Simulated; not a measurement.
# Ta3TiSi8: a closer look at a trial structure

Aim: for this structure of Ta3TiSi8, get its elastic tensor and repeat the electronic structure at other levels of theory.

Program: an electronic-structure code. Level of theory: DFT PBE, scalar-relativistic, plane waves, PAW, unless a step names another level. These are calculated values, not measurements.

1 further run of the same task is left out (it didn't finish).

## Step 1: Starting point

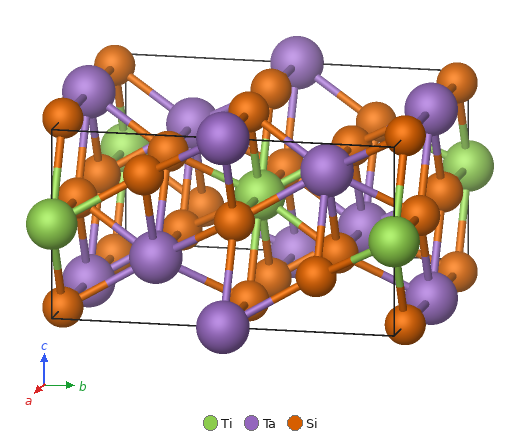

The starting structure, seen slightly off an axis (titanium green, tantalum purple, silicon orange). Atoms on the faces are drawn again on the opposite ones. The cell drawn here is the conventional one.

As a file:

```cif
data_structure
_symmetry_space_group_name_H-M 'C222'
_symmetry_Int_Tables_number 21
_cell_length_a 8.3876
_cell_length_b 8.6814
_cell_length_c 4.7991
_cell_angle_alpha 90.000
_cell_angle_beta 90.000
_cell_angle_gamma 90.000
_cell_volume 349.45
loop_
_atom_site_label
_atom_site_type_symbol
_atom_site_symmetry_multiplicity
_atom_site_Wyckoff_symbol
_atom_site_fract_x
_atom_site_fract_y
_atom_site_fract_z
_atom_site_occupancy
Ti1 Ti 2 d 0.00000 0.00000 0.50000 1
Ta1 Ta 2 b 0.50000 0.00000 0.00000 1
Ta2 Ta 4 k 0.25000 0.25000 0.75231 1
Si1 Si 4 f 0.34508 0.00000 0.50000 1
Si2 Si 4 e 0.84958 0.00000 0.00000 1
Si3 Si 8 l 0.59405 0.74800 0.25420 1
```

It is the end of an earlier relaxation with the same method, from a generated guess; it is a trial structure. At a tolerance of 0.05 Å it has space group C222 (No. 21); it has 14.56 Å³/atom, an uncorrected energy of -0.48 eV/atom over the elements and, on its mesh, gap none (metal).

## Step 2: Strained cells: the elastic tensor

File input.yaml:

```yaml
crystal:
  lattice:
    - [4.1960473514, -4.3376766675, 0.0]
    - [4.1960473514, 4.3376766675, 0.0]
    - [0.0, 0.0, 4.805679868]
  atoms:
    - { symbol: Ti, position: [0.0, 0.0, 0.5] }
    - { symbol: Ta, position: [0.5, 0.5, 0.0] }
    - { symbol: Ta, position: [0.0, 0.5, 0.7521898568] }
    - { symbol: Ta, position: [0.5, 0.0, 0.2478101432] }
    - { symbol: Si, position: [0.3448458157, 0.3448458157, 0.5] }
    - { symbol: Si, position: [0.8490870082, 0.8490870082, 0.0] }
    - { symbol: Si, position: [0.6551541843, 0.6551541843, 0.5] }
    - { symbol: Si, position: [0.1509129918, 0.1509129918, 0.0] }
    - { symbol: Si, position: [0.8455895155, 0.3416663134, 0.2542165157] }
    - { symbol: Si, position: [0.3416663134, 0.8455895155, 0.7457834843] }
    - { symbol: Si, position: [0.1544104845, 0.6583336866, 0.2542165157] }
    - { symbol: Si, position: [0.6583336866, 0.1544104845, 0.7457834843] }
basis:
  ecutwfc: 420
kpoints:
  mp_grid: { grid: [6, 6, 8] }
hamiltonian:
  xc: pbe
scf:
  occupations: { method: fermi_dirac, width: 0.15 }
output:
  forces: true
  stress: true
  eigenvalues: true
elastic:
  mode: relaxed_ion
  amplitude: 0.005
  stencil: two_point
```

The run is started by

```sh
$ dft run input.yaml --threads 4 --pin off --max-ram 8192MiB --backend cpu --events-out ev --progress --plain --runs-dir out
```

Standard output:

```text
Warning: RAYON_NUM_THREADS=4 ignored (pool sized by the plan → 4); use --threads N
band count auto-derived: 58 (N_el = 83.0; filled up to band 42; 54 by the electrons, moments and atoms)
Engine: dft, x86_64-unknown-linux-gnu
Pseudopotentials: kind: paw
Pseudopotential: Ti, paw, valence charge 12, recommended cutoff 420 eV (normal), Ti.paw
Pseudopotential: Ta, paw, valence charge 13, recommended cutoff 420 eV (normal), Ta.paw
Pseudopotential: Si, paw, valence charge 4, recommended cutoff 420 eV (normal), Si.paw
Functional definition: PBE
  parameter kappa = 0.804
  parameter beta = 0.06672455060314922
  exchange = pbe_x(kappa = kappa, mu = beta*pi^2/3)
  correlation = pbe_c(beta = beta)
Crystal: 12 atoms, lattice volume = 174.937 Å³
Basis set: ecut = 420 eV, 3381 PW (Γ), exchange–correlation on 90×90×72 points (8 copies of the dense FFT grid, shifted against one another)
Bands: 58, of which v1, the nominal top of the filled ones, is band 42 counted from 1 (41 counted from 0)
Symmetry: 4 space group operations
Space group: C222 (ITA 21), of the structure as read, at distance tolerance 5.6e-5 Å
k-points: 65 of 288 (time reversal used)
Non-local potential: Ti, projectors of the file, l = 0: 3, l = 1: 2, l = 2: 3, l = 3: 1
Non-local potential: Ta, projectors of the file, l = 0: 3, l = 1: 2, l = 2: 2, l = 3: 1
Non-local potential: Si, projectors of the file, l = 0: 2, l = 1: 2, l = 2: 2
PAW form: soft (Blöchl's): semilocal exchange-correlation on the pseudo side does not see the compensation charge
PAW one-centre angular grid: Ti, 590 points (default); XC on 64 Gauss nodes
PAW one-centre angular grid: Ta, 590 points (default); XC on 64 Gauss nodes
PAW one-centre angular grid: Si, 110 points (default); XC on 64 Gauss nodes
Initial density: superposition of atomic densities (neutral atoms: chi_scale 0, normalization atom), corrected by the library's trained network
Initial wavefunctions: pseudopotential atomic-orbital guess
Functional: x = pbe(κ = 0.804, μ = 0.2195149727645171), c = pbe(β = 0.06672455060314922)
SCF iter   1: F=—  HF=-37388.858098 eV  |F-HF|=—  |Δ(HF+E_count)|=         —  Δρ=5.72e-3  dr2=8.35e-2  ethr=1.77e-3  ⟨swp⟩=7.4  Hψ=17504  notcnv=0
preconditioner: auto → Kerker (q_TF=auto, 2.409 Å⁻¹)  [metal: Δε(μ)=0.022 eV  Ē_g=7.444 eV  σ=0.150 eV  W_gap=0.04  n_scr=38 (ndim 8)  ℏωp=20.0 eV  f_vac=0.000  D(μ)=3.98/eV (n_scr^D=26)]
SCF iter   2: F=—  HF=-37388.854726 eV  |F-HF|=—  |Δ(HF+E_count)|=   3.37e-3  Δρ=2.89e-3  dr2=2.02e-2  ethr=1.01e-4  ⟨swp⟩=1.0  Hψ=4358  notcnv=0
SCF iter   3: F=—  HF=-37388.854165 eV  |F-HF|=—  |Δ(HF+E_count)|=   5.61e-4  Δρ=5.00e-4  dr2=7.40e-4  ethr=2.43e-5  ⟨swp⟩=1.4  Hψ=3817  notcnv=0
SCF iter   4: F=—  HF=-37388.854139 eV  |F-HF|=—  |Δ(HF+E_count)|=   2.65e-5  Δρ=8.07e-5  dr2=1.03e-5  ethr=8.91e-7  ⟨swp⟩=2.0  Hψ=4212  notcnv=0
SCF iter   5: F=—  HF=-37388.854117 eV  |F-HF|=—  |Δ(HF+E_count)|=   2.14e-5  Δρ=1.33e-5  dr2=3.11e-7  ethr=1.24e-8  ⟨swp⟩=2.4  Hψ=5633  notcnv=0
SCF iter   6: F=—  HF=-37388.854103 eV  |F-HF|=—  |Δ(HF+E_count)|=   1.38e-5  Δρ=2.19e-6  dr2=1.19e-8  ethr=3.75e-10  ⟨swp⟩=2.1  Hψ=5159  notcnv=0
SCF iter   7: F=—  HF=-37388.854103 eV  |F-HF|=—  |Δ(HF+E_count)|=   1.97e-9  Δρ=4.27e-7  dr2=3.51e-10  ethr=1.43e-11  ⟨swp⟩=2.2  Hψ=5996  notcnv=0
SCF iter   8: F=—  HF=-37388.854103 eV  |F-HF|=—  |Δ(HF+E_count)|=  5.09e-11  Δρ=8.48e-8  dr2=1.70e-11  ethr=4.23e-13 (applied; sched 1.00e-12)  ⟨swp⟩=2.5  Hψ=6153  notcnv=0
SCF iter   9: F=—  HF=-37388.854103 eV  |F-HF|=—  |Δ(HF+E_count)|=    0.00e0  Δρ=1.58e-8  dr2=6.98e-13  ethr=2.05e-14 (applied; sched 1.00e-12)  ⟨swp⟩=2.2  Hψ=4923  notcnv=0
SCF iter  10: F=-37388.854103 eV  HF=-37388.854103 eV  |F-HF|=1.46e-11  |Δ(HF+E_count)|=    0.00e0  Δρ=2.90e-9  dr2=1.95e-14  ethr=1.00e-12  ⟨swp⟩=5.5  Hψ=12829  notcnv=0
SCF 1 converged in 10 iterations: F = -37388.854103 eV  dr2 = 1.95e-14
relax step   1: F+E_penalty+E_count = -37388.85410346 eV  Δ(F+E_penalty+E_count) = +0.000e0 eV  max|allowed force component| = 1.348e-4 eV/Å  Δτ_max = 0.0000 Å  (10 SCF iters, accepted)
[... from here on, the SCF cycles and remarks between the steps are left out, and one step in 2 is shown ...]
relax step   2: F+E_penalty+E_count = -37388.85410346 eV  Δ(F+E_penalty+E_count) = -5.064e-9 eV  max|allowed force component| = 1.198e-4 eV/Å  Δτ_max = 0.0000 Å  (7 SCF iters, accepted)
relax step   1: F+E_penalty+E_count = -37388.85022102 eV  Δ(F+E_penalty+E_count) = +0.000e0 eV  max|allowed force component| = 2.727e-2 eV/Å  Δτ_max = 0.0000 Å  (10 SCF iters, accepted)
relax step   3: F+E_penalty+E_count = -37388.85049298 eV  Δ(F+E_penalty+E_count) = -9.150e-5 eV  max|allowed force component| = 7.672e-4 eV/Å  Δτ_max = 0.0018 Å  (8 SCF iters, accepted)
relax step   5: F+E_penalty+E_count = -37388.85049307 eV  Δ(F+E_penalty+E_count) = -1.050e-8 eV  max|allowed force component| = 3.229e-5 eV/Å  Δτ_max = 0.0000 Å  (10 SCF iters, accepted)
relax step   2: F+E_penalty+E_count = -37388.85066593 eV  Δ(F+E_penalty+E_count) = -2.829e-4 eV  max|allowed force component| = 2.622e-3 eV/Å  Δτ_max = 0.0032 Å  (8 SCF iters, accepted)
relax step   4: F+E_penalty+E_count = -37388.85066811 eV  Δ(F+E_penalty+E_count) = -5.755e-9 eV  max|allowed force component| = 7.772e-5 eV/Å  Δτ_max = 0.0000 Å  (11 SCF iters, accepted)
relax step   1: F+E_penalty+E_count = -37388.84881578 eV  Δ(F+E_penalty+E_count) = +0.000e0 eV  max|allowed force component| = 9.673e-3 eV/Å  Δτ_max = 0.0000 Å  (10 SCF iters, accepted)
relax step   3: F+E_penalty+E_count = -37388.84883682 eV  Δ(F+E_penalty+E_count) = -1.039e-6 eV  max|allowed force component| = 7.974e-4 eV/Å  Δτ_max = 0.0001 Å  (7 SCF iters, accepted)
relax step   5: F+E_penalty+E_count = -37388.84883697 eV  Δ(F+E_penalty+E_count) = -4.409e-9 eV  max|allowed force component| = 3.457e-5 eV/Å  Δτ_max = 0.0000 Å  (10 SCF iters, accepted)
relax step   2: F+E_penalty+E_count = -37388.84900412 eV  Δ(F+E_penalty+E_count) = -2.058e-5 eV  max|allowed force component| = 9.882e-4 eV/Å  Δτ_max = 0.0008 Å  (7 SCF iters, accepted)
relax step   4: F+E_penalty+E_count = -37388.84900432 eV  Δ(F+E_penalty+E_count) = -7.356e-9 eV  max|allowed force component| = 2.325e-5 eV/Å  Δτ_max = 0.0000 Å  (10 SCF iters, accepted)
relax step   2: F+E_penalty+E_count = -37388.84886207 eV  Δ(F+E_penalty+E_count) = -1.470e-5 eV  max|allowed force component| = 4.539e-3 eV/Å  Δτ_max = 0.0006 Å  (7 SCF iters, accepted)
relax step   4: F+E_penalty+E_count = -37388.84886436 eV  Δ(F+E_penalty+E_count) = +7.551e-8 eV  max|allowed force component| = 7.598e-4 eV/Å  Δτ_max = 0.0002 Å  (7 SCF iters, rejected (line search))
relax step   1: F+E_penalty+E_count = -37388.84902901 eV  Δ(F+E_penalty+E_count) = +0.000e0 eV  max|allowed force component| = 1.200e-2 eV/Å  Δτ_max = 0.0000 Å  (10 SCF iters, accepted)
relax step   3: F+E_penalty+E_count = -37388.84904940 eV  Δ(F+E_penalty+E_count) = -7.568e-8 eV  max|allowed force component| = 9.877e-5 eV/Å  Δτ_max = 0.0001 Å  (10 SCF iters, accepted)
relax step   1: F+E_penalty+E_count = -37388.85193529 eV  Δ(F+E_penalty+E_count) = +0.000e0 eV  max|allowed force component| = 3.905e-2 eV/Å  Δτ_max = 0.0000 Å  (9 SCF iters, accepted)
relax step   3: F+E_penalty+E_count = -37388.85240026 eV  Δ(F+E_penalty+E_count) = -5.641e-5 eV  max|allowed force component| = 3.734e-3 eV/Å  Δτ_max = 0.0014 Å  (7 SCF iters, accepted)
relax step   5: F+E_penalty+E_count = -37388.85240686 eV  Δ(F+E_penalty+E_count) = -5.144e-8 eV  max|allowed force component| = 2.097e-4 eV/Å  Δτ_max = 0.0001 Å  (7 SCF iters, accepted)
relax step   1: F+E_penalty+E_count = -37388.85193529 eV  Δ(F+E_penalty+E_count) = +0.000e0 eV  max|allowed force component| = 3.905e-2 eV/Å  Δτ_max = 0.0000 Å  (9 SCF iters, accepted)
relax step   3: F+E_penalty+E_count = -37388.85240683 eV  Δ(F+E_penalty+E_count) = -5.412e-7 eV  max|allowed force component| = 3.227e-4 eV/Å  Δτ_max = 0.0002 Å  (7 SCF iters, accepted)
relax step   5: F+E_penalty+E_count = -37388.85240686 eV  Δ(F+E_penalty+E_count) = -5.530e-10 eV  max|allowed force component| = 1.668e-5 eV/Å  Δτ_max = 0.0000 Å  (12 SCF iters, accepted)
relax step   2: F+E_penalty+E_count = -37388.85238936 eV  Δ(F+E_penalty+E_count) = -2.336e-4 eV  max|allowed force component| = 9.817e-3 eV/Å  Δτ_max = 0.0028 Å  (8 SCF iters, accepted)
relax step   4: F+E_penalty+E_count = -37388.85241948 eV  Δ(F+E_penalty+E_count) = -2.710e-6 eV  max|allowed force component| = 3.387e-4 eV/Å  Δτ_max = 0.0003 Å  (7 SCF iters, accepted)
relax step   6: F+E_penalty+E_count = -37388.85241950 eV  Δ(F+E_penalty+E_count) = -1.564e-9 eV  max|allowed force component| = 4.894e-6 eV/Å  Δτ_max = 0.0000 Å  (11 SCF iters, accepted)
relax step   2: F+E_penalty+E_count = -37388.85241906 eV  Δ(F+E_penalty+E_count) = -2.633e-4 eV  max|allowed force component| = 1.283e-3 eV/Å  Δτ_max = 0.0030 Å  (8 SCF iters, accepted)
relax step   4: F+E_penalty+E_count = -37388.85241950 eV  Δ(F+E_penalty+E_count) = -1.100e-8 eV  max|allowed force component| = 3.945e-5 eV/Å  Δτ_max = 0.0000 Å  (11 SCF iters, accepted)
relax step   2: F+E_penalty+E_count = -37388.85274757 eV  Δ(F+E_penalty+E_count) = -2.454e-4 eV  max|allowed force component| = 8.359e-3 eV/Å  Δτ_max = 0.0019 Å  (8 SCF iters, accepted)
relax step   4: F+E_penalty+E_count = -37388.85277520 eV  Δ(F+E_penalty+E_count) = -5.905e-7 eV  max|allowed force component| = 5.199e-4 eV/Å  Δτ_max = 0.0001 Å  (6 SCF iters, accepted)
relax step   6: F+E_penalty+E_count = -37388.85277533 eV  Δ(F+E_penalty+E_count) = -2.350e-9 eV  max|allowed force component| = 8.862e-5 eV/Å  Δτ_max = 0.0000 Å  (10 SCF iters, accepted)
relax step   1: F+E_penalty+E_count = -37388.85250219 eV  Δ(F+E_penalty+E_count) = +0.000e0 eV  max|allowed force component| = 3.383e-2 eV/Å  Δτ_max = 0.0000 Å  (9 SCF iters, accepted)
relax step   3: F+E_penalty+E_count = -37388.85277499 eV  Δ(F+E_penalty+E_count) = -7.859e-6 eV  max|allowed force component| = 1.839e-3 eV/Å  Δτ_max = 0.0009 Å  (7 SCF iters, accepted)
relax step   5: F+E_penalty+E_count = -37388.85277533 eV  Δ(F+E_penalty+E_count) = -1.774e-8 eV  max|allowed force component| = 2.064e-5 eV/Å  Δτ_max = 0.0000 Å  (11 SCF iters, accepted)
[... 19 lines left out ...]
SCF 77 converged in 14 iterations: F = -37388.852775 eV  dr2 = 8.94e-20
SCF converged after 14 iterations
Free energy (F): -37388.854103 eV
Harris-Foulkes:  -37388.854103 eV  (|F-HF|=0.00e0)
Internal energy: -37388.564097 eV  (E = F + TS)
E sigma→0 (E₀):  -37388.709100 eV
Entropy (-TS):   -0.290006 eV (-24.167 meV/atom)
Fermi energy:    14.423004 eV
--- Per-component energies (eV) ---
  E_band       = -383.565325
  E_kinetic    = 1718.312611
  E_local      = -3381.820974  (includes V_loc(G=0)·N_el)
  E_nonlocal   = 254.231700
  E_hartree    = 1342.522251
  E_xc         = -1208.476302
  E_vxc        = -1127.345775  (∫ρ·V_xc dr)
  E_paw        = -30340.394371  (= ΣΔE_a)
  E_vpaw       = -531.988035  (= ΣTr[D̂ρ^β])
  E_aug_tail   = 0.000645  (compensation charges beyond the density's cutoff)
  E_ewald      = -5772.939659
  E_smearing   = -0.290006  (= −TS)
  E_closure    = 0.000000  (closes the sum)
  Σ components = -37388.854103   (vs F -37388.854103, Δ=0.00e0)
--- Forces (eV/Å), atoms counted from 1 ---
  atom   1  Ti     0.00000000     0.00000000     0.00000000
  atom   2  Ta     0.00000000     0.00000000     0.00000000
  atom   3  Ta     0.00000000     0.00000000     0.00001634
  atom   4  Ta     0.00000000     0.00000000    -0.00001634
  atom   5  Si     0.00000834     0.00000000     0.00000000
  atom   6  Si    -0.00002324     0.00000000     0.00000000
  atom   7  Si    -0.00000834     0.00000000     0.00000000
  atom   8  Si     0.00002324     0.00000000     0.00000000
  atom   9  Si    -0.00000312    -0.00001352    -0.00000510
  atom  10  Si    -0.00000312     0.00001352     0.00000510
  atom  11  Si     0.00000312     0.00001352    -0.00000510
  atom  12  Si     0.00000312    -0.00001352     0.00000510
  max |Σ_I F_I| component: 1.39e-17 eV/Å
--- Stress (GPa, compression-positive) ---
        0.002262       0.000000       0.000000
        0.000000      -0.001914       0.000000
        0.000000       0.000000       0.001490
  P = ⅓ Tr σ = 0.0006 GPa (0.006 kbar)
--- Band table (eV; the first three rows and the last of 65) ---
[... 4 lines left out ...]
--- Elastic constants: 6 strain directions × 2 members + reference (group order 4) ---
  dense FFT box of the reference and of every strained cell: 45×45×36
  strains applied: 11, 22, 33, 23, 13, 12; error gains: componentwise 1.00 (the most a stress slope's error grows in a printed constant), spectral 1.00 (1 for all six strains in a standard setting)
  reference relaxed by the batch: 3 steps; max|allowed force component| 1.35e-4 eV/Å at the deck's positions, 2.32e-5 at the last accepted step, 2.32e-5 by the solve of record
  largest displacement 1.5e-5 Å; the constants are those of the deck's cell at these positions:
  atoms:
    - { symbol: Ti, position: [-4.205510151971206e-24, -4.205510151971206e-24, 0.49999999999999994] }
    - { symbol: Ta, position: [0.5, 0.5, 7.344026326834214e-23] }
    - { symbol: Ta, position: [2.7755575615628914e-17, 0.5, 0.7521876848250526] }
    - { symbol: Ta, position: [0.5, 2.7755575615628914e-17, 0.24781231517494728] }
    - { symbol: Si, position: [0.3448468210163426, 0.3448468210163426, 0.49999999999999994] }
    - { symbol: Si, position: [0.8490860964820481, 0.8490860964820481, 7.344026326834214e-23] }
    - { symbol: Si, position: [0.6551531789836575, 0.6551531789836575, 0.49999999999999994] }
    - { symbol: Si, position: [0.1509139035179519, 0.1509139035179519, 7.344026326834214e-23] }
    - { symbol: Si, position: [0.845588764493693, 0.34166635705231946, 0.25421360213110766] }
    - { symbol: Si, position: [0.34166635705231946, 0.845588764493693, 0.7457863978688922] }
    - { symbol: Si, position: [0.15441123550630692, 0.6583336429476805, 0.25421360213110766] }
    - { symbol: Si, position: [0.6583336429476805, 0.15441123550630692, 0.7457863978688922] }
  C = ∂σ_k/∂η_j (tension-positive GPa; Voigt order 11 22 33 23 13 12):
       257.790    108.643     44.816      0.000      0.000      0.000
       108.660    379.763    108.652      0.000      0.000      0.000
        44.794    108.644    377.406      0.000      0.000      0.000
         0.000      0.000      0.000    124.147      0.000      0.000
         0.000      0.000      0.000      0.000    123.125      0.000
         0.000      0.000      0.000      0.000      0.000     96.628
  reference stress σ⁰ (GPa):     -0.002      0.002     -0.001     -0.000     -0.000     -0.000
  C* (energy form; C + prestress term) asymmetry max|C*_kj − C*_jk| = 2.129e-2 GPa — a small one proves nothing (zero by symmetry where the batch's group is 432, −43m or m−3m); a large one is finite-difference/SCF noise where every solve meets its electron count
  moduli (Voigt/Reuss/Hill, GPa): K = 171.02/161.73/166.37   G = 118.97/115.09/117.03   E = 284.41   ν = 0.215
  mechanically stable: yes (min eigenvalue of sym C = 96.63 GPa)
  strain η (Voigt 11):  stress-route row diagonal C_11 = 257.79 GPa, energy-path curvature d²(F+E_count+ΔE)/dδ²/Ω₀ = 257.74 GPa
         δ    σ_11 (GPa)             F (eV)   n_scf  n_hpsi   n_pw
    -5.000e-3      -1.3302      -37388.8504931      14   77041   3436   relax 5 steps, max|allowed force component| 3.23e-5 eV/Å
     5.000e-3       1.2477      -37388.8506681      14   77137   3464   relax 5 steps, max|allowed force component| 1.10e-5 eV/Å
  strain η (Voigt 22):  stress-route row diagonal C_22 = 379.76 GPa, energy-path curvature d²(F+E_count+ΔE)/dδ²/Ω₀ = 379.68 GPa
         δ    σ_22 (GPa)             F (eV)   n_scf  n_hpsi   n_pw
    -5.000e-3      -1.9466      -37388.8488370      14   75323   3424   relax 5 steps, max|allowed force component| 3.46e-5 eV/Å
     5.000e-3       1.8510      -37388.8490043      14   75290   3464   relax 4 steps, max|allowed force component| 2.32e-5 eV/Å
  strain η (Voigt 33):  stress-route row diagonal C_33 = 377.41 GPa, energy-path curvature d²(F+E_count+ΔE)/dδ²/Ω₀ = 377.40 GPa
         δ    σ_33 (GPa)             F (eV)   n_scf  n_hpsi   n_pw
    -5.000e-3      -1.9306      -37388.8488646      14   75408   3424   relax 5 steps, max|allowed force component| 2.15e-5 eV/Å
     5.000e-3       1.8434      -37388.8490494      14   75302   3460   relax 4 steps, max|allowed force component| 4.14e-5 eV/Å
  strain η (Voigt 23):  stress-route row diagonal C_44 = 124.15 GPa, energy-path curvature d²(F+E_count+ΔE)/dδ²/Ω₀ = 124.16 GPa
         δ    σ_23 (GPa)             F (eV)   n_scf  n_hpsi   n_pw
    -5.000e-3      -0.6207      -37388.8524069      14  103105   3444   relax 6 steps, max|allowed force component| 1.77e-5 eV/Å
     5.000e-3       0.6207      -37388.8524069      14  103113   3444   relax 5 steps, max|allowed force component| 1.67e-5 eV/Å
  strain η (Voigt 13):  stress-route row diagonal C_55 = 123.13 GPa, energy-path curvature d²(F+E_count+ΔE)/dδ²/Ω₀ = 123.12 GPa
         δ    σ_13 (GPa)             F (eV)   n_scf  n_hpsi   n_pw
    -5.000e-3      -0.6156      -37388.8524195      14  103153   3452   relax 6 steps, max|allowed force component| 4.89e-6 eV/Å
     5.000e-3       0.6156      -37388.8524195      14  103185   3452   relax 4 steps, max|allowed force component| 3.95e-5 eV/Å
  strain η (Voigt 12):  stress-route row diagonal C_66 = 96.63 GPa, energy-path curvature d²(F+E_count+ΔE)/dδ²/Ω₀ = 96.63 GPa
         δ    σ_12 (GPa)             F (eV)   n_scf  n_hpsi   n_pw
    -5.000e-3      -0.4831      -37388.8527753      14  115819   3440   relax 7 steps, max|allowed force component| 1.65e-5 eV/Å
     5.000e-3       0.4831      -37388.8527753      14  115846   3440   relax 5 steps, max|allowed force component| 2.06e-5 eV/Å
```

Run time: 34 min. Hardware: 4 threads of Intel Xeon Platinum 8259CL at 2.50GHz (Skylake/Cascade Lake), shared host; peak memory 1.5 GiB.

What follows for a polycrystal (Hill averages; density 7.740 g/cm³):

| quantity | value |
| --- | --- |
| bulk modulus B | 166.4 GPa |
| shear modulus G | 117.0 GPa |
| B/G | 1.42 |
| universal anisotropy index | 0.23 |
| sound speeds v_l, v_t | 6454, 3889 m/s |
| Debye temperature Θ | 524 K |

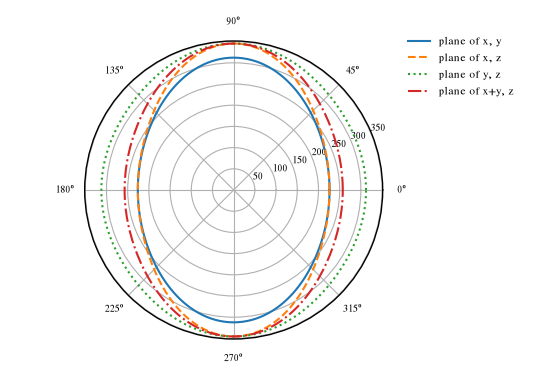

Young's modulus (GPa, as the radius) by direction in planes through the Cartesian axes; the angle runs from the first direction named to the second, and planes that repeat another are left out.

(Continued in part 2 of 2.)
